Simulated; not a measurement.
# K: reflectivity from infrared to ultraviolet

K, cubic, space group Im3̄m (No. 229); a = 5.225 Å. The run used PBE, from independent transitions between the bands, on a mesh of 12 × 12 × 12 k-points. The carriers enter as a Drude term with a damping of 0.05 eV, which is set by hand.

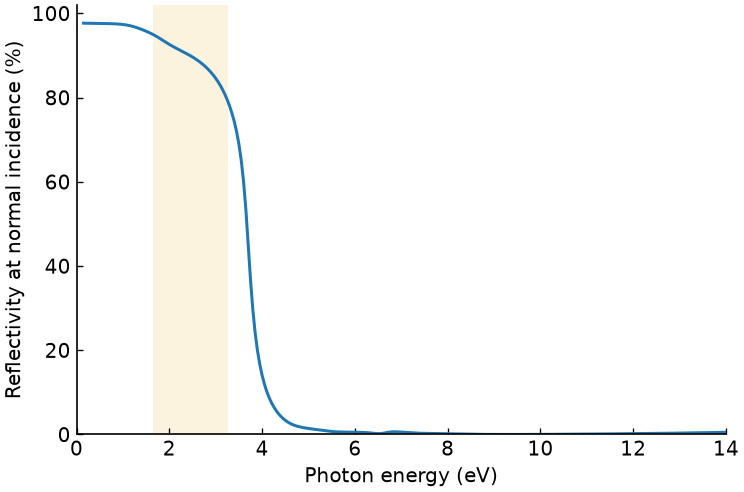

At 0.5 eV the metal reflects 98 % of the light. Within the visible range (shaded) the value runs between 79 and 95 %. Reflectivity falls under one half at 3.7 eV. The carriers alone would have a plasma energy of 4.2 eV; transitions between bands shape the curve as well.

Local fields are left out.

Unless a measurement is named, the values are calculated.

The run (SCF and optical response, PBE, K, 1 atom, k-mesh 9×9×9, cutoff 420 eV, dense mesh 12×12×12) took 17 s on 4 threads of Intel Xeon at 2.50GHz (Skylake/Cascade Lake), shared host.
